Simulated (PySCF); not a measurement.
**Ethylbenzene (C8H10): electronic excitations at several levels of theory**

How much do the electronic excitations of Ethylbenzene (C8H10) (`CCc1ccccc1`) depend on the level of theory, and what does each level cost?

Computed with PySCF 2.14.0, with density-fitted response routines of our own, on a single molecule in the gas phase. Atoms are numbered from 0 throughout.

**Measured values to compare with.**

NIST CCCBDB Release 22 (SRD 101), experimental dipoles reports, for the gas: dipole moment 0.59 D.

The runs below are set against these values where they give the same quantity.

**1. The molecule as given**

18 atoms, charge 0, multiplicity 1; geometry from: PBE0-D3(BJ)/def2-SVP.

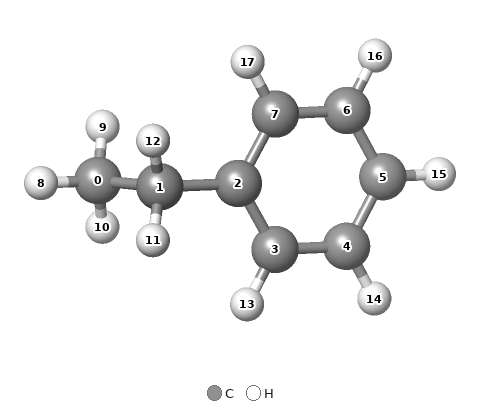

The starting geometry (carbon grey, hydrogen white), atoms numbered.

**2. TDDFT and polarisability: LDA/def2-SVPD**

Job settings and geometry (Å):

```
{"job": {"kind": "uv", "xc": "LDA", "basis": "def2-SVPD", "ip": true}, "charge": 0, "multiplicity": 1}
C     -2.524257    -0.493935    -0.693105
C     -1.761867     0.106465     0.485270
C     -0.272628     0.121725     0.263933
C      0.519975    -0.972361     0.630350
C      1.891128    -0.981056     0.381811
C      2.496023     0.109338    -0.241494
C      1.719787     1.206557    -0.611830
C      0.349016     1.209083    -0.360745
H     -3.609689    -0.495153    -0.508797
H     -2.336286     0.076007    -1.616141
H     -2.209184    -1.532353    -0.878919
H     -1.988969    -0.464892     1.400126
H     -2.114526     1.134902     0.666654
H      0.052945    -1.830031     1.123610
H      2.492122    -1.843689     0.680352
H      3.571379     0.105791    -0.434687
H      2.185370     2.068352    -1.096602
H     -0.253543     2.075004    -0.650751
```

Level: TDDFT LDA/def2-SVPD, vertical, gas phase, core orbitals frozen in the response.

Standard output:

```text
coarse grid: 14888 points
cycle   1  E = -307.5835575948  dE =  6.896e-01  |g| = 6.080e-01  |ddm| = 2.209e+01
cycle   2  E = -307.4375793813  dE =  1.460e-01  |g| = 9.493e-01  |ddm| = 6.363e+00
cycle   3  E = -307.6923458538  dE = -2.548e-01  |g| = 7.511e-02  |ddm| = 3.679e+00
cycle   4  E = -307.6924576377  dE = -1.118e-04  |g| = 7.156e-02  |ddm| = 5.027e-01
cycle   5  E = -307.6938830510  dE = -1.425e-03  |g| = 1.623e-02  |ddm| = 2.099e-01
cycle   6  E = -307.6939464920  dE = -6.344e-05  |g| = 6.619e-03  |ddm| = 6.194e-02
cycle   7  E = -307.6939576511  dE = -1.116e-05  |g| = 1.034e-03  |ddm| = 2.170e-02
cycle   8  E = -307.6939579200  dE = -2.689e-07  |g| = 3.308e-04  |ddm| = 4.496e-03
final grid: 143384 points
cycle   9  E = -307.7832530568  dE = -7.540e-05  |g| = 3.971e-03  |ddm| = 6.666e-01
cycle  10  E = -307.7832468662  dE =  6.191e-06  |g| = 6.181e-03  |ddm| = 4.201e-02
cycle  11  E = -307.7832572960  dE = -1.043e-05  |g| = 7.806e-04  |ddm| = 2.599e-02
cycle  12  E = -307.7832573920  dE = -9.595e-08  |g| = 5.008e-04  |ddm| = 3.060e-03
cycle  13  E = -307.7832574626  dE = -7.059e-08  |g| = 1.255e-04  |ddm| = 1.605e-03
cycle  14  E = -307.7832574669  dE = -4.311e-09  |g| = 2.801e-05  |ddm| = 4.100e-04
cycle  15  E = -307.7832574671  dE = -1.888e-10  |g| = 6.729e-06  |ddm| = 9.977e-05
converged SCF energy = -307.7832574671

Static polarisability (au): isotropic 96.655, principal 66.946 100.027 122.992

Singlet excitations
state   eV       nm        f      main configurations
  1   5.1215    242.1   0.00147   H->L 0.59, H-1->L+1 0.41
  2   5.8303    212.7   0.04957   H->L+1 0.65, H-1->L 0.29
  3   6.2948    197.0   0.05612   H->L+2 0.89, H-1->L 0.10
  4   6.4715    191.6   0.07237   H-1->L+2 0.69, H-1->L+1 0.16, H->L 0.11
  5   6.6249    187.1   0.15518   H-2->L 0.70, H-1->L 0.10
  6   6.6272    187.1   0.07719   H-2->L+1 0.50, H-1->L+2 0.17, H-1->L+1 0.12
  7   6.6734    185.8   0.04514   H-3->L 0.83
  8   6.7139    184.7   0.40470   H-1->L 0.37, H-2->L 0.24, H->L+1 0.15
  9   6.7375    184.0   0.15384   H-2->L+1 0.45, H-1->L+1 0.18, H->L 0.12
 10   6.8057    182.2   0.00605   H-3->L+1 0.98

Triplet excitations (Tamm-Dancoff, eV): 4.3798 4.5965 4.6870 4.9682
Vertical ionisation energy (delta-SCF) = 8.9803 eV
Vertical electron affinity (delta-SCF) = -1.2641 eV
```

It took 2.3 min on 1 thread, shared host.

Frontier orbitals and where they lie:

```csv
orbital,eV,atoms
HOMO−3,-7.99,"C1 16 %, C2 14 %, C0 10 %"
HOMO−2,-7.93,"C1 15 %, C0 10 %, C2 10 %"
HOMO−1,-6.45,"C4 20 %, C6 20 %, C7 20 %"
HOMO,-6.22,"C5 23 %, C2 22 %, C3 11 %"
LUMO,-1.36,"C6 19 %, C3 19 %, C4 19 %"
LUMO+1,-1.31,"C2 22 %, C5 22 %, C4 11 %"
LUMO+2,0.07,"C0 14 %, C1 11 %, H13 7 %"
```

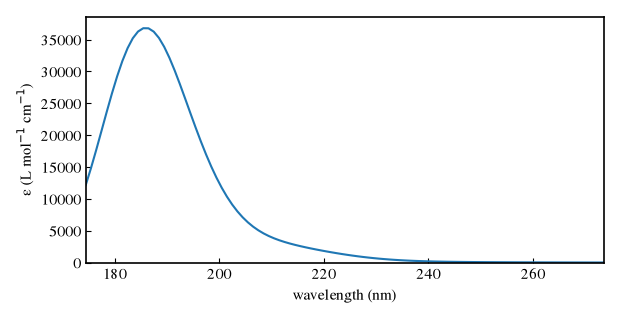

Absorption spectrum: each of the 10 states is a Gaussian band of 0.4 eV half-width at 1/e. Beyond the last state computed it falls off for lack of states.

Ground-state properties from the same run:

```csv
property,computed,measured
dipole moment (D),0.43,0.59
polarisability (Å³),14.32,–
HOMO–LUMO gap (eV),4.86,–
−ε(HOMO) (eV),6.22,–
```

Measured: gas; NIST CCCBDB Release 22 (SRD 101), experimental dipoles.

**3. Excited states and response: PBE/def2-SVPD**

Same as in step 2 but for these lines:

```diff
@@ -1,2 +1,2 @@
-{"job": {"kind": "uv", "xc": "LDA", "basis": "def2-SVPD", "ip": true}, "charge": 0, "multiplicity": 1}
+{"job": {"kind": "uv", "xc": "PBE", "basis": "def2-SVPD", "ip": true}, "charge": 0, "multiplicity": 1}
 C     -2.524257    -0.493935    -0.693105
```

Level: TDDFT PBE/def2-SVPD, vertical, gas phase, core orbitals frozen in the response.

Standard output:

```text
coarse grid: 14888 points
cycle   1  E = -310.0856043384  dE =  7.057e-01  |g| = 5.698e-01  |ddm| = 2.061e+01
cycle   2  E = -309.9671932018  dE =  1.184e-01  |g| = 8.682e-01  |ddm| = 6.021e+00
cycle   3  E = -310.1831525436  dE = -2.160e-01  |g| = 6.762e-02  |ddm| = 3.217e+00
cycle   4  E = -310.1833871247  dE = -2.346e-04  |g| = 5.993e-02  |ddm| = 4.634e-01
cycle   5  E = -310.1843724162  dE = -9.853e-04  |g| = 1.521e-02  |ddm| = 1.824e-01
cycle   6  E = -310.1844304593  dE = -5.804e-05  |g| = 5.855e-03  |ddm| = 5.374e-02
cycle   7  E = -310.1844391943  dE = -8.735e-06  |g| = 9.910e-04  |ddm| = 1.913e-02
final grid: 143384 points
cycle   8  E = -310.2489292860  dE = -5.492e-05  |g| = 1.295e-02  |ddm| = 5.078e-01
cycle   9  E = -310.2488664089  dE =  6.288e-05  |g| = 1.972e-02  |ddm| = 1.451e-01
cycle  10  E = -310.2489741409  dE = -1.077e-04  |g| = 2.928e-03  |ddm| = 7.833e-02
cycle  11  E = -310.2489765947  dE = -2.454e-06  |g| = 7.250e-04  |ddm| = 9.638e-03
cycle  12  E = -310.2489767444  dE = -1.497e-07  |g| = 7.129e-05  |ddm| = 2.595e-03
cycle  13  E = -310.2489767453  dE = -9.238e-10  |g| = 4.451e-05  |ddm| = 3.435e-04
cycle  14  E = -310.2489767458  dE = -4.992e-10  |g| = 6.670e-06  |ddm| = 1.543e-04
converged SCF energy = -310.2489767458

Static polarisability (au): isotropic 95.568, principal 65.793 99.089 121.821

Singlet excitations
state   eV       nm        f      main configurations
  1   5.1324    241.6   0.00113   H->L 0.58, H-1->L+1 0.42
  2   5.8121    213.3   0.05257   H->L+1 0.65, H-1->L 0.27
  3   6.1977    200.0   0.03268   H->L+2 0.89, H-1->L 0.10
  4   6.3731    194.5   0.02789   H-1->L+2 0.86
  5   6.6448    186.6   0.32977   H->L+3 0.56, H-1->L 0.27, H->L+1 0.11
  6   6.6739    185.8   0.26447   H-1->L+1 0.39, H->L 0.28, H-1->L+2 0.13
  7   6.8036    182.2   0.00667   H-3->L 0.77, H-2->L+1 0.21
  8   6.8100    182.1   0.22230   H->L+3 0.37, H-2->L 0.23, H-1->L 0.19
  9   6.8489    181.0   0.09659   H-2->L 0.65, H-1->L 0.10
 10   6.8512    181.0   0.01029   H->L+4 0.51, H-2->L+1 0.29, H-3->L 0.11

Triplet excitations (Tamm-Dancoff, eV): 4.1478 4.5356 4.6028 4.9205
Vertical ionisation energy (delta-SCF) = 8.7348 eV
```

Run time: 2.5 min. Hardware: 1 thread, shared host.

This run: HOMO -6.03 eV, LUMO -1.12 eV; lowest singlet 5.13 eV.

**4. Ultraviolet spectrum: B3LYP/def2-SVPD**

Same as in step 3 but for these lines:

```diff
@@ -1,2 +1,2 @@
-{"job": {"kind": "uv", "xc": "PBE", "basis": "def2-SVPD", "ip": true}, "charge": 0, "multiplicity": 1}
+{"job": {"kind": "uv", "xc": "B3LYP", "basis": "def2-SVPD", "ip": true}, "charge": 0, "multiplicity": 1}
 C     -2.524257    -0.493935    -0.693105
```

Method: TDDFT B3LYP/def2-SVPD, vertical, gas phase, core orbitals frozen in the response.

Standard output:

```text
coarse grid: 14888 points
cycle   1  E = -310.5549558762  dE =  9.213e-01  |g| = 4.298e-01  |ddm| = 2.220e+01
cycle   2  E = -310.5392950855  dE =  1.566e-02  |g| = 5.013e-01  |ddm| = 5.680e+00
cycle   3  E = -310.6099938969  dE = -7.070e-02  |g| = 3.233e-02  |ddm| = 2.142e+00
cycle   4  E = -310.6100777327  dE = -8.384e-05  |g| = 2.585e-02  |ddm| = 2.417e-01
cycle   5  E = -310.6102337721  dE = -1.560e-04  |g| = 1.028e-02  |ddm| = 9.856e-02
cycle   6  E = -310.6102625803  dE = -2.881e-05  |g| = 1.935e-03  |ddm| = 3.057e-02
cycle   7  E = -310.6102635446  dE = -9.643e-07  |g| = 3.101e-04  |ddm| = 7.024e-03
final grid: 143384 points
cycle   8  E = -310.6737373505  dE = -5.362e-05  |g| = 5.323e-03  |ddm| = 3.466e-01
cycle   9  E = -310.6737339746  dE =  3.376e-06  |g| = 6.401e-03  |ddm| = 6.202e-02
cycle  10  E = -310.6737452530  dE = -1.128e-05  |g| = 6.706e-04  |ddm| = 2.769e-02
cycle  11  E = -310.6737453543  dE = -1.013e-07  |g| = 3.174e-04  |ddm| = 2.700e-03
cycle  12  E = -310.6737453830  dE = -2.862e-08  |g| = 4.498e-05  |ddm| = 1.094e-03
cycle  13  E = -310.6737453834  dE = -4.427e-10  |g| = 1.867e-05  |ddm| = 2.182e-04
converged SCF energy = -310.6737453834

Static polarisability (au): isotropic 93.942, principal 65.007 97.840 118.980

Singlet excitations
state   eV       nm        f      main configurations
  1   5.3060    233.7   0.00139   H->L 0.58, H-1->L+1 0.41
  2   5.9387    208.8   0.03448   H->L+1 0.64, H-1->L 0.34
  3   6.4861    191.2   0.05643   H->L+2 0.88
  4   6.6853    185.5   0.06694   H-1->L+2 0.71, H-1->L+1 0.16, H->L 0.08
  5   6.8474    181.1   0.59378   H-1->L 0.45, H->L+1 0.25, H->L+3 0.22
  6   6.8644    180.6   0.33578   H-1->L+1 0.38, H->L 0.29, H-1->L+2 0.22
  7   7.0774    175.2   0.11786   H->L+3 0.73, H-1->L 0.10
  8   7.1547    173.3   0.01894   H->L+4 0.96
  9   7.2901    170.1   0.01451   H-1->L+3 0.90
 10   7.3347    169.0   0.02992   H-1->L+4 0.97

Triplet excitations (Tamm-Dancoff, eV): 4.1086 4.6455 4.6946 5.0864
Vertical ionisation energy (delta-SCF) = 8.7824 eV
```

Run time: 2.5 min. Hardware: 1 thread, shared host.

In short: HOMO -6.78 eV, LUMO -0.40 eV; lowest singlet 5.31 eV.

**5. Excited states and response: PBE0/def2-SVPD**

Same as in step 4 but for these lines:

```diff
@@ -1,2 +1,2 @@
-{"job": {"kind": "uv", "xc": "B3LYP", "basis": "def2-SVPD", "ip": true}, "charge": 0, "multiplicity": 1}
+{"job": {"kind": "uv", "xc": "PBE0", "basis": "def2-SVPD", "ip": true}, "charge": 0, "multiplicity": 1}
 C     -2.524257    -0.493935    -0.693105
```

With the program's defaults for keys left out, this is: TDDFT PBE0/def2-SVPD, vertical, gas phase, core orbitals frozen in the response.

Standard output:

```text
coarse grid: 14888 points
cycle   1  E = -310.2032821638  dE =  9.874e-01  |g| = 3.721e-01  |ddm| = 1.543e+01
cycle   2  E = -310.2012639922  dE =  2.018e-03  |g| = 3.973e-01  |ddm| = 3.729e+00
cycle   3  E = -310.2449733591  dE = -4.371e-02  |g| = 2.531e-02  |ddm| = 1.411e+00
cycle   4  E = -310.2450198330  dE = -4.647e-05  |g| = 2.075e-02  |ddm| = 1.834e-01
cycle   5  E = -310.2451214632  dE = -1.016e-04  |g| = 7.586e-03  |ddm| = 7.998e-02
cycle   6  E = -310.2451371842  dE = -1.572e-05  |g| = 1.334e-03  |ddm| = 2.281e-02
cycle   7  E = -310.2451376381  dE = -4.539e-07  |g| = 2.416e-04  |ddm| = 4.834e-03
final grid: 143384 points
cycle   8  E = -310.2918924950  dE = -4.292e-05  |g| = 7.413e-03  |ddm| = 3.143e-01
cycle   9  E = -310.2918893580  dE =  3.137e-06  |g| = 8.224e-03  |ddm| = 7.275e-02
cycle  10  E = -310.2919078876  dE = -1.853e-05  |g| = 8.214e-04  |ddm| = 3.030e-02
cycle  11  E = -310.2919080432  dE = -1.556e-07  |g| = 3.598e-04  |ddm| = 3.300e-03
cycle  12  E = -310.2919080793  dE = -3.613e-08  |g| = 5.093e-05  |ddm| = 1.179e-03
cycle  13  E = -310.2919080798  dE = -5.206e-10  |g| = 2.638e-05  |ddm| = 2.554e-04
converged SCF energy = -310.2919080798

Static polarisability (au): isotropic 93.008, principal 64.437 96.800 117.788

Singlet excitations
state   eV       nm        f      main configurations
  1   5.3927    229.9   0.00148   H->L 0.58, H-1->L+1 0.41
  2   6.0491    205.0   0.03242   H->L+1 0.64, H-1->L 0.35
  3   6.7542    183.6   0.14371   H->L+2 0.77, H-1->L 0.14
  4   6.9018    179.6   0.31511   H-1->L+1 0.47, H->L 0.30, H-1->L+2 0.17
  5   6.9843    177.5   0.60923   H-1->L 0.46, H->L+1 0.26, H->L+2 0.15
  6   7.0438    176.0   0.11584   H-1->L+2 0.74, H-1->L+1 0.09, H->L 0.09
  7   7.3632    168.4   0.03393   H->L+3 0.86
  8   7.4582    166.2   0.01020   H->L+4 0.95
  9   7.5643    163.9   0.00148   H-3->L 0.54, H-2->L+1 0.36
 10   7.6054    163.0   0.02231   H-2->L 0.52, H-1->L+4 0.35, H-4->L 0.11

Triplet excitations (Tamm-Dancoff, eV): 4.0410 4.6650 4.7111 5.1347
Vertical ionisation energy (delta-SCF) = 8.7900 eV
```

It took 2.3 min on 1 thread, shared host.

This run: HOMO -6.99 eV, LUMO -0.21 eV; lowest singlet 5.39 eV.

**6. Ultraviolet spectrum: BHandHLYP/def2-SVPD**

Same as in step 5 but for these lines:

```diff
@@ -1,2 +1,2 @@
-{"job": {"kind": "uv", "xc": "PBE0", "basis": "def2-SVPD", "ip": true}, "charge": 0, "multiplicity": 1}
+{"job": {"kind": "uv", "xc": "BHandHLYP", "basis": "def2-SVPD", "ip": true}, "charge": 0, "multiplicity": 1}
 C     -2.524257    -0.493935    -0.693105
```

With the program's defaults for keys left out, this is: TDDFT BHandHLYP/def2-SVPD, vertical, gas phase, core orbitals frozen in the response.

Standard output:

```text
coarse grid: 14888 points
cycle   1  E = -310.3897160081  dE =  1.304e+00  |g| = 3.148e-01  |ddm| = 1.616e+01
cycle   2  E = -310.4152663710  dE = -2.555e-02  |g| = 1.755e-01  |ddm| = 3.491e+00
cycle   3  E = -310.4231740551  dE = -7.908e-03  |g| = 5.043e-02  |ddm| = 7.126e-01
cycle   4  E = -310.4238794457  dE = -7.054e-04  |g| = 4.511e-03  |ddm| = 3.428e-01
cycle   5  E = -310.4238840659  dE = -4.620e-06  |g| = 1.649e-03  |ddm| = 2.706e-02
final grid: 143384 points
cycle   6  E = -310.4666893767  dE = -2.480e-05  |g| = 3.031e-03  |ddm| = 1.948e-01
cycle   7  E = -310.4666901054  dE = -7.287e-07  |g| = 2.642e-03  |ddm| = 2.568e-02
cycle   8  E = -310.4666919457  dE = -1.840e-06  |g| = 2.587e-04  |ddm| = 9.607e-03
cycle   9  E = -310.4666919553  dE = -9.516e-09  |g| = 1.945e-04  |ddm| = 1.336e-03
cycle  10  E = -310.4666919658  dE = -1.056e-08  |g| = 2.266e-05  |ddm| = 6.547e-04
cycle  11  E = -310.4666919659  dE = -1.367e-10  |g| = 8.098e-06  |ddm| = 9.568e-05
converged SCF energy = -310.4666919659

Static polarisability (au): isotropic 91.652, principal 63.769 95.771 115.415

Singlet excitations
state   eV       nm        f      main configurations
  1   5.5534    223.3   0.00189   H->L 0.58, H-1->L+1 0.37
  2   6.0423    205.2   0.01932   H->L+1 0.56, H-1->L 0.39
  3   6.9306    178.9   0.13574   H->L+2 0.64, H->L+1 0.16, H-1->L 0.10
  4   7.0704    175.4   0.36954   H-1->L+1 0.54, H->L 0.31
  5   7.1168    174.2   0.68190   H-1->L 0.46, H->L+1 0.25, H->L+2 0.19
  6   7.1758    172.8   0.12015   H-1->L+2 0.75, H-1->L+3 0.10, H->L 0.08
  7   7.5488    164.2   0.04626   H->L+3 0.66, H-1->L+4 0.13, H->L+2 0.08
  8   7.6433    162.2   0.01243   H->L+4 0.89
  9   7.7676    159.6   0.01881   H-1->L+4 0.82, H->L+3 0.11
 10   7.9436    156.1   0.00304   H-1->L+3 0.73, H-1->L+2 0.10, H->L+4 0.08

Triplet excitations (Tamm-Dancoff, eV): 3.9334 4.7777 4.8117 5.3148
Vertical ionisation energy (delta-SCF) = 8.6326 eV
```

Wall time 2.2 min (1 thread, shared host).

This run: HOMO -7.77 eV, LUMO 0.81 eV; lowest singlet 5.55 eV.

**7. Excited states and response: CAM-B3LYP/def2-SVPD**

Same as in step 6 but for these lines:

```diff
@@ -1,2 +1,2 @@
-{"job": {"kind": "uv", "xc": "BHandHLYP", "basis": "def2-SVPD", "ip": true}, "charge": 0, "multiplicity": 1}
+{"job": {"kind": "uv", "xc": "CAM-B3LYP", "basis": "def2-SVPD", "ip": true}, "charge": 0, "multiplicity": 1}
 C     -2.524257    -0.493935    -0.693105
```

With the program's defaults for keys left out, this is: TDDFT CAM-B3LYP/def2-SVPD, vertical, gas phase, core orbitals frozen in the response.

Standard output:

```text
coarse grid: 14888 points
cycle   1  E = -310.3844308928  dE =  1.257e+00  |g| = 2.976e-01  |ddm| = 2.081e+01
cycle   2  E = -310.4012903806  dE = -1.686e-02  |g| = 2.107e-01  |ddm| = 3.853e+00
cycle   3  E = -310.4129958303  dE = -1.171e-02  |g| = 3.094e-02  |ddm| = 9.498e-01
cycle   4  E = -310.4132746959  dE = -2.789e-04  |g| = 5.008e-03  |ddm| = 2.864e-01
cycle   5  E = -310.4132804535  dE = -5.758e-06  |g| = 1.682e-03  |ddm| = 3.426e-02
final grid: 143384 points
cycle   6  E = -310.4796081175  dE = -3.976e-05  |g| = 3.830e-03  |ddm| = 2.158e-01
cycle   7  E = -310.4796087138  dE = -5.963e-07  |g| = 3.647e-03  |ddm| = 3.544e-02
cycle   8  E = -310.4796121748  dE = -3.461e-06  |g| = 4.636e-04  |ddm| = 1.276e-02
cycle   9  E = -310.4796122216  dE = -4.674e-08  |g| = 2.256e-04  |ddm| = 1.965e-03
cycle  10  E = -310.4796122357  dE = -1.409e-08  |g| = 2.669e-05  |ddm| = 9.618e-04
cycle  11  E = -310.4796122359  dE = -1.849e-10  |g| = 1.019e-05  |ddm| = 1.413e-04
converged SCF energy = -310.4796122359

Static polarisability (au): isotropic 92.636, principal 64.415 96.819 116.675

Singlet excitations
state   eV       nm        f      main configurations
  1   5.4084    229.2   0.00162   H->L 0.57, H-1->L+1 0.39
  2   6.0803    203.9   0.02411   H->L+1 0.59, H-1->L 0.37
  3   6.9237    179.1   0.37033   H->L+2 0.39, H-1->L 0.29, H->L+1 0.24
  4   6.9790    177.7   0.44840   H-1->L+1 0.56, H->L 0.38
  5   7.0472    175.9   0.41869   H->L+2 0.44, H-1->L 0.30, H->L+1 0.13
  6   7.1876    172.5   0.01957   H-1->L+2 0.79, H-1->L+3 0.14
  7   7.5839    163.5   0.04121   H->L+3 0.66, H-1->L+4 0.13
  8   7.6676    161.7   0.00879   H->L+4 0.91
  9   7.8053    158.8   0.02018   H-1->L+4 0.80, H->L+3 0.11
 10   7.8590    157.8   0.00083   H-3->L+1 0.40, H-2->L 0.35, H-4->L+1 0.11

Triplet excitations (Tamm-Dancoff, eV): 4.0613 4.7291 4.7741 5.1936
Vertical ionisation energy (delta-SCF) = 8.8457 eV
```

It took 2.4 min on 1 thread, shared host.

Key values: HOMO -8.18 eV, LUMO 0.87 eV; lowest singlet 5.41 eV.

**8. Run by run: electronic excitations**

Excitations and ground-state properties, with basis size and wall time:

```
                run  lowest singlet (eV)  brightest (eV)      f  gap (eV)  α (Å³)  μ (D)  functions     time
      LDA/def2-SVPD                 5.12            6.71  0.405      4.86   14.32   0.43        240  2.3 min
      PBE/def2-SVPD                 5.13            6.64  0.330      4.91   14.16   0.40        240  2.5 min
    B3LYP/def2-SVPD                 5.31            6.85  0.594      6.37   13.92   0.38        240  2.5 min
     PBE0/def2-SVPD                 5.39            6.98  0.609      6.79   13.78   0.39        240  2.3 min
BHandHLYP/def2-SVPD                 5.55            7.12  0.682      8.58   13.58   0.38        240  2.2 min
CAM-B3LYP/def2-SVPD                 5.41            6.98  0.448      9.05   13.73   0.38        240  2.4 min
```

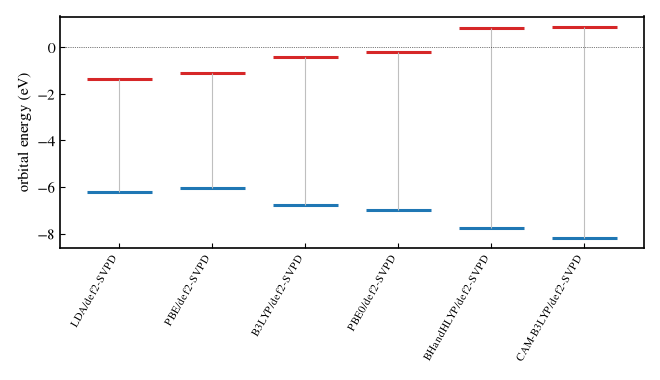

HOMO (blue) and LUMO (red) run by run.

Measured dipole: 0.59 D (gas; NIST CCCBDB Release 22 (SRD 101), experimental dipoles).

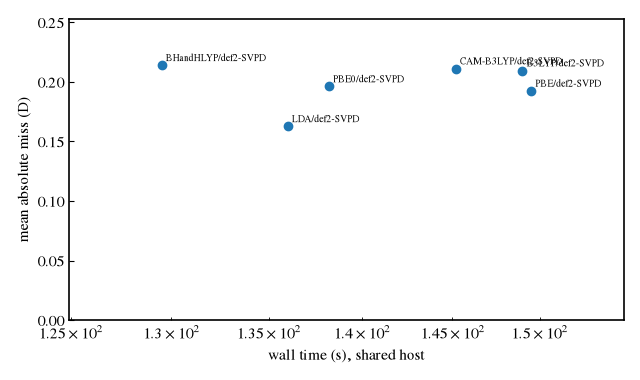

Cost against miss for the measured dipole.

**9. Summary of results**

| quantity | value |
| --- | --- |
| lowest singlet (LDA/def2-SVPD) | 5.12 eV (242 nm), f = 0.001 |
| brightest single state of those computed | state 8, 6.71 eV, f = 0.405 |
| lowest triplet | 4.38 eV |
| vertical ionisation energy (ΔSCF) | 8.98 eV |
| vertical electron affinity (ΔSCF) | -1.26 eV (unbound: the value hangs on the basis) |
| range of the lowest singlet | 5.12 to 5.55 eV |

Single values in the summary come from the first run of each kind that ended normally (LDA/def2-SVPD), which need not be the best level. The first singlet state (HOMO→LUMO 0.59, HOMO−1→LUMO+1 0.41) lies at 5.12 eV and is weak; of the 10 states computed, the strongest absorption comes from states 8 to 9 together at 6.71 eV. The lowest triplet lies 0.74 eV below the lowest singlet (triplets in Tamm-Dancoff, singlets in full TDDFT). The orbital energy would give 6.22 eV for ionisation, ΔSCF gives 8.98 eV. The dipole moment, 0.43 D, compares with 0.59 D measured (one conformer here). The lowest singlet runs from 5.12 eV (LDA/def2-SVPD) to 5.55 eV (BHandHLYP/def2-SVPD), while the orbital gap spans 4.86 to 9.05 eV: the excitation energy moves far less from run to run than the orbital gap does. The lowest state need not be the same one in every run. For the measured dipole, LDA/def2-SVPD misses least (0.16 D, 2.3 min) and BHandHLYP/def2-SVPD most (0.21 D, 2.2 min). One molecule ranks no method: errors cancel, and vibration and temperature are missing from all runs.
